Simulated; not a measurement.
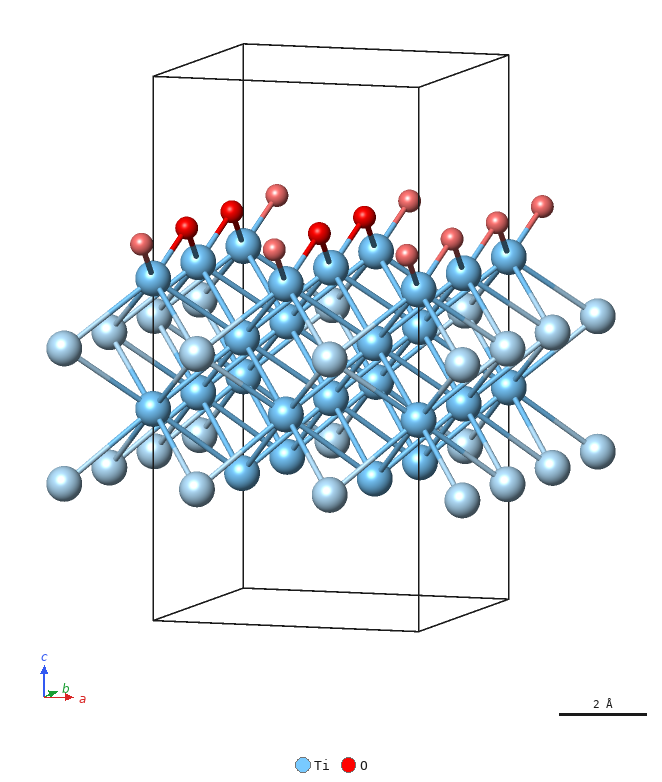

Fig. 1: The input geometry (ball-and-stick view of the 2 × 2 repeat of the cell, with the vacuum cut short, seen slightly off an axis; neighbours outside the cell are drawn fainter).

**Single-point calculation of Ti₄O**

- system: Ti₄O (slab, 5 atoms in the cell)
- method: DFT, PBE, plane waves, norm-conserving potentials, no spin polarisation

The structure derives from an entry of the Crystallography Open Database.

Input:
```yaml
crystal:
  lattice:
    - [3.2553359278, 0.0, 0.0]
    - [0.0, 3.2553359278, 0.0]
    - [0.0, 0.0, 20.1793674396]
  atoms:
    - { symbol: Ti, position: [0.5, 0.5, 0.198222269] }
    - { symbol: Ti, position: [0.0, 0.0, 0.2788822782] }
    - { symbol: Ti, position: [0.5, 0.5, 0.3551865237] }
    - { symbol: Ti, position: [0.0, 0.0, 0.4301109767] }
    - { symbol: O, position: [0.125, 0.375, 0.4824012] }
basis:
  ecutwfc: 420
  xc_grid: 3
kpoints:
  mp_grid: { grid: [8, 8, 1] }
hamiltonian:
  xc: pbe
  pseudopotentials: { kind: nc }
scf:
  occupations: { method: gaussian, width: 0.1 }
output:
  forces: true
  eigenvalues: true
efield:
  axis: 3
  dipole_correction: true
  ramp_width: 0.04
```

Hardware: 1 thread of Arm Neoverse V2, 24 GiB of memory available, shared host.

Run as:
```bash
dft run input.yaml --threads 1 --pin off --max-ram 3072MiB --backend cpu --events-out ev --progress --plain --runs-dir out
```

What the program printed:
```
Warning: basis.ecutwfc = 420 eV is below the records' recommended 1240 eV, and the density's cutoff is lower with it unless basis.ecutrho_ratio is high enough to keep the records' density cutoff: compare with a run at a higher cutoff
Engine: dft, aarch64-unknown-linux-gnu
Pseudopotentials: kind: nc
Pseudopotential: Ti, nc, valence charge 12, recommended cutoff 1155 eV (normal), Ti.nc.paw
Pseudopotential: O, nc, valence charge 6, recommended cutoff 1240 eV (normal), O.nc.paw
Functional definition: PBE
  parameter kappa = 0.804
  parameter beta = 0.06672455060314922
  exchange = pbe_x(kappa = kappa, mu = beta*pi^2/3)
  correlation = pbe_c(beta = beta)
Crystal: 5 atoms, lattice volume = 213.845 Å³
Basis set: ecut = 420 eV, 4227 PW (Γ), exchange–correlation on 72×72×405 points (27 copies of the dense FFT grid, shifted against one another)
Bands: 33, of which v1, the nominal top of the filled ones, is band 27 counted from 1 (26 counted from 0)
Symmetry: 1 space group operations
Space group: P1 (ITA 1), of the structure as read, at distance tolerance 6.0e-5 Å
k-points: 34 of 64 (time reversal used)
Non-local potential: Ti, projectors of the file, l = 0: 2, l = 1: 2, l = 2: 2
Non-local potential: O, projectors of the file, l = 0: 2, l = 1: 2, l = 2: 1
Initial density: superposition of atomic densities (neutral atoms: chi_scale 0, normalization atom)
Initial wavefunctions: pseudopotential atomic-orbital guess
Functional: x = pbe(κ = 0.804, μ = 0.2195149727645171), c = pbe(β = 0.06672455060314922)
SCF iter   1: F=—  HF=-6891.643998 eV  |F-HF|=—  |Δ(HF+E_count)|=         —  Δρ=1.24e-1  dr2=4.33e1  ethr=3.10e-3  p=-0.000 e·Å  D=-2.33e-5 V/Å  ΔV_dip=0.00 eV  dr2_dipole=4.28e0  V_vac-E_F(+/−)=6.11/6.11 eV  ⟨swp⟩=13.2  Hψ=8106  notcnv=0
efield: sawtooth ramp at fractional position 0.8203 (placed from the atoms, in the widest stretch of the axis that holds none; the zero of the levels goes with the place), width 0.0400; the density the first Hamiltonian is built on has a dipole p = -0.000 e·Å; the dipole correction subtracts the counter field D = -2.33e-5 V/Å, which shifts the + side's vacuum level by +0.00 eV against the − side's; the planar-averaged density in the ramp window peaks in size at 1.8e-5 e/Å³
preconditioner: auto → LDOS  [metal: Δε(μ)=0.018 eV  Ē_g=5.188 eV  σ=0.100 eV  W_gap=0.10  n_scr=40 (ndim 8)  ℏωp=11.4 eV  f_vac=0.546  D(μ)=5.16/eV (n_scr^D=32)  β→1.0]
SCF iter   2: F=—  HF=-6880.063754 eV  |F-HF|=—  |Δ(HF+E_count)|=    1.16e1  Δρ=2.67e-2  dr2=5.47e0  ethr=3.10e-3  p=-0.259 e·Å  D=-2.19e-1 V/Å  ΔV_dip=4.43 eV  dr2_dipole=2.98e0  V_vac-E_F(+/−)=6.20/1.77 eV  ⟨swp⟩=7.7  Hψ=4315  notcnv=0  defer=36
SCF iter   3: F=—  HF=-6879.576263 eV  |F-HF|=—  |Δ(HF+E_count)|=   4.87e-1  Δρ=9.83e-3  dr2=4.60e-1  ethr=3.10e-3  p=-0.126 e·Å  D=-1.07e-1 V/Å  ΔV_dip=2.16 eV  dr2_dipole=5.90e-2  V_vac-E_F(+/−)=5.55/3.39 eV  ⟨swp⟩=6.6  Hψ=2878  notcnv=0  defer=26
SCF iter   4: F=—  HF=-6879.546942 eV  |F-HF|=—  |Δ(HF+E_count)|=   2.93e-2  Δρ=4.02e-3  dr2=2.33e-2  ethr=8.53e-4  p=-0.118 e·Å  D=-9.98e-2 V/Å  ΔV_dip=2.01 eV  dr2_dipole=1.69e-3  V_vac-E_F(+/−)=5.45/3.44 eV  ⟨swp⟩=4.4  Hψ=1972  notcnv=0  defer=24
SCF iter   5: F=—  HF=-6879.544282 eV  |F-HF|=—  |Δ(HF+E_count)|=   2.66e-3  Δρ=1.35e-3  dr2=9.36e-3  ethr=4.31e-5  p=-0.117 e·Å  D=-9.94e-2 V/Å  ΔV_dip=2.01 eV  dr2_dipole=3.79e-3  V_vac-E_F(+/−)=5.46/3.46 eV  ⟨swp⟩=3.7  Hψ=2535  notcnv=0  defer=23
SCF iter   6: F=—  HF=-6879.543164 eV  |F-HF|=—  |Δ(HF+E_count)|=   1.12e-3  Δρ=5.98e-4  dr2=1.91e-3  ethr=1.73e-5  p=-0.113 e·Å  D=-9.55e-2 V/Å  ΔV_dip=1.93 eV  dr2_dipole=9.14e-4  V_vac-E_F(+/−)=5.43/3.50 eV  ⟨swp⟩=2.5  Hψ=1686  notcnv=0  defer=23
SCF iter   7: F=—  HF=-6879.543177 eV  |F-HF|=—  |Δ(HF+E_count)|=   1.25e-5  Δρ=1.12e-4  dr2=1.41e-4  ethr=3.54e-6  p=-0.110 e·Å  D=-9.30e-2 V/Å  ΔV_dip=1.88 eV  dr2_dipole=1.79e-5  V_vac-E_F(+/−)=5.42/3.55 eV  ⟨swp⟩=2.7  Hψ=1571  notcnv=0  defer=23
SCF iter   8: F=—  HF=-6879.543164 eV  |F-HF|=—  |Δ(HF+E_count)|=   1.27e-5  Δρ=3.64e-5  dr2=4.91e-6  ethr=2.61e-7  p=-0.109 e·Å  D=-9.19e-2 V/Å  ΔV_dip=1.85 eV  dr2_dipole=1.35e-6  V_vac-E_F(+/−)=5.42/3.57 eV  ⟨swp⟩=3.2  Hψ=2098  notcnv=0  defer=23
SCF iter   9: F=—  HF=-6879.542774 eV  |F-HF|=—  |Δ(HF+E_count)|=   3.90e-4  Δρ=4.44e-5  dr2=6.02e-6  ethr=9.09e-9  p=-0.108 e·Å  D=-9.17e-2 V/Å  ΔV_dip=1.85 eV  dr2_dipole=1.57e-6  V_vac-E_F(+/−)=5.42/3.57 eV  ⟨swp⟩=4.0  Hψ=2566  notcnv=0  defer=23
SCF iter  10: F=—  HF=-6879.542775 eV  |F-HF|=—  |Δ(HF+E_count)|=   2.94e-7  Δρ=8.24e-6  dr2=3.43e-7  ethr=9.09e-9  p=-0.108 e·Å  D=-9.17e-2 V/Å  ΔV_dip=1.85 eV  dr2_dipole=2.12e-8  V_vac-E_F(+/−)=5.42/3.57 eV  ⟨swp⟩=2.9  Hψ=1547  notcnv=0  defer=23
SCF iter  11: F=-6879.542776 eV  HF=-6879.542776 eV  |F-HF|=3.21e-8  |Δ(HF+E_count)|=   8.16e-7  Δρ=3.94e-6  dr2=9.34e-8  ethr=1.85e-10  p=-0.108 e·Å  D=-9.16e-2 V/Å  ΔV_dip=1.85 eV  dr2_dipole=1.82e-8  V_vac-E_F(+/−)=5.42/3.57 eV  ⟨swp⟩=23.6  Hψ=9040  notcnv=0
WARN: efield: at this solve's end the planar-averaged density reaches 1.73e-5 e/Å³ inside the ramp window [0.7708, 0.9099] (bound 1e-5 e/Å³), and 1.29e-5 e/Å³ on another of its planes; the window's nearer edge stands 5.82 Å from this solve's nearest atom along the axis. Its work functions, free energy, forces, stress, dipole, levels and responses can be off, and this figure does not tell by how much. A short vacuum, a low `basis.ecutwfc` or `basis.ecutrho_ratio` and negative occupations (`scf.occupations.method`) can put density there. See the manual's quickstart, § The vacuum guard
SCF 1 converged in 11 iterations: F = -6879.542776 eV  dr2 = 9.34e-8
```

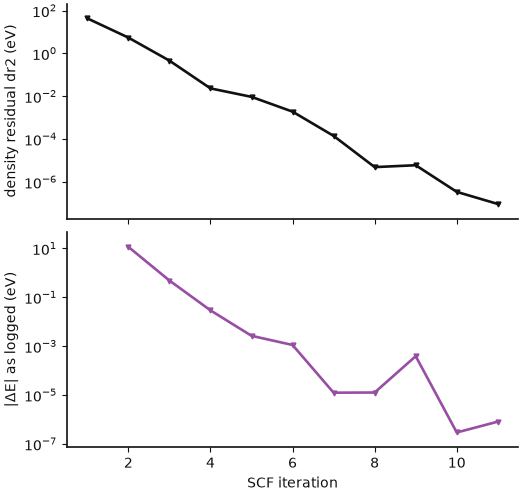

Fig. 2: Convergence of the self-consistent field: density residual dr2 and size of the energy change against the SCF iteration. The residual falls almost steadily, with no more than small rises.

```
SCF converged after 11 iterations
Free energy (F): -6879.542776 eV
Harris-Foulkes:  -6879.542776 eV  (|F-HF|=3.21e-8)
Internal energy: -6879.513427 eV  (E = F + TS)
E sigma→0 (E₀):  -6879.528101 eV
Entropy (-TS):   -0.029349 eV (-5.870 meV/atom)
Fermi energy:    2.282418 eV
Dipole field:    D = -0.091782 V/Å  (p = -0.108467 e·Å, saw-weighted, corrected)
Work function:   Φ+ = 5.4242 eV   Φ− = 3.5723 eV
Levels:          The Fermi level and band energies are counted from a zero that moves with the ramp; work functions are not
Vacuum region:   at the solve's end the planar-averaged density reaches 1.73e-5 e/Å³ inside the ramp window [0.7708, 0.9099] (bound 1e-5 e/Å³), and 1.29e-5 e/Å³ on another of its planes
--- Per-component energies (eV) ---
  E_band       = -1374.223889
  E_kinetic    = 2622.867156
  E_local      = -41310.011089  (includes V_loc(G=0)·N_el)
  E_nonlocal   = 135.976187
  E_hartree    = 19165.744461
  E_xc         = -1048.559017
  E_vxc        = -1153.921539  (∫ρ·V_xc dr)
  E_efield     = 0.004978  (sawtooth field / dipole correction)
  E_vefield    = -0.607913  (∫n·V_field dr)
  E_ewald      = 13554.463897
  E_smearing   = -0.029349  (= −TS)
  E_closure    = -0.000000  (closes the sum)
  Σ components = -6879.542776   (vs F -6879.542776, Δ=0.00e0)
--- Forces (eV/Å), atoms counted from 1 ---
  atom   1  Ti    -0.02891865    -0.01913756     0.12128183
  atom   2  Ti     0.02828882     0.11683842    -1.19253188
  atom   3  Ti    -0.40676245    -0.23838669    -0.87284880
  atom   4  Ti    -0.91803176    -5.40301581    -0.54918629
  atom   5  O      1.32540823     5.54371880     2.49367763
  max |Σ_I F_I| component: 3.92e-4 eV/Å
--- Band table (eV; the first three rows and the last of 34) ---
  k-point 0: bands = ["-59.7428", "-59.0140", "-58.5123", "-58.4018", "-36.6258", "-36.4401", "-36.3963", "-36.0892", "-35.8512", "-35.8083", "-35.4430", "-35.3280", "-35.3007", "-35.1698", "-35.0641", "-35.0426", "-19.0921", "-4.4258", "-3.2965", "-2.2578", "-1.9194", "-1.5951", "-0.2478", "0.2110", "1.0622", "2.1928", "2.3467", "3.9559", "3.9940", "4.0067", "4.1594", "4.2924", "4.5854"]
  k-point 1: bands = ["-59.7331", "-59.0107", "-58.5193", "-58.3615", "-36.6235", "-36.4443", "-36.3895", "-36.0988", "-35.8467", "-35.7988", "-35.4403", "-35.3109", "-35.2964", "-35.1578", "-35.0897", "-35.0740", "-19.0661", "-4.2380", "-3.1533", "-2.2956", "-1.7461", "-1.4654", "-0.0668", "0.3152", "1.0309", "2.1548", "2.4500", "3.4734", "3.6812", "3.7890", "3.9552", "4.2847", "4.4907"]
  k-point 2: bands = ["-59.7346", "-59.0098", "-58.5210", "-58.3623", "-36.6330", "-36.4734", "-36.3808", "-36.1455", "-35.8594", "-35.7894", "-35.4530", "-35.3231", "-35.2861", "-35.1576", "-35.1160", "-35.0946", "-19.0098", "-3.7627", "-2.8191", "-2.2171", "-1.5635", "-1.0401", "0.1618", "0.3548", "0.9895", "1.9757", "2.6196", "2.9129", "3.1721", "3.4238", "3.8897", "4.1171", "4.3325"]
  k-point 33: bands = ["-59.6770", "-58.9408", "-58.4353", "-58.3506", "-36.6087", "-36.4914", "-36.4478", "-36.1906", "-35.8846", "-35.8097", "-35.4101", "-35.4022", "-35.3593", "-35.2048", "-35.1156", "-35.0776", "-18.8396", "-3.0231", "-2.7035", "-1.3639", "-0.0009", "0.0967", "1.0884", "1.1220", "1.2394", "1.3660", "1.4098", "1.8604", "1.9068", "2.9344", "3.9029", "3.9359", "5.1188"]
```

Results in brief:

```tsv
quantity	value
outcome	converged
electrons treated	54
free energy	−6879.5428 eV
Fermi energy	2.282 eV
gap on the k-point mesh	none (metallic)
largest force (length of the vector)	6.222 eV/Å
wall time	21 s
peak memory	0.4 GiB
```

Settings chosen away from the usual ones: hamiltonian.pseudopotentials set to {"kind": "nc"}; basis.xc_grid set to 3. These settings are looser than, or depart from, a standard set-up, so the numbers are not reference values for this system. Warnings of the run: the cutoff is below the recommended one; the density in the vacuum is higher than it should be, so vacuum levels may be off.
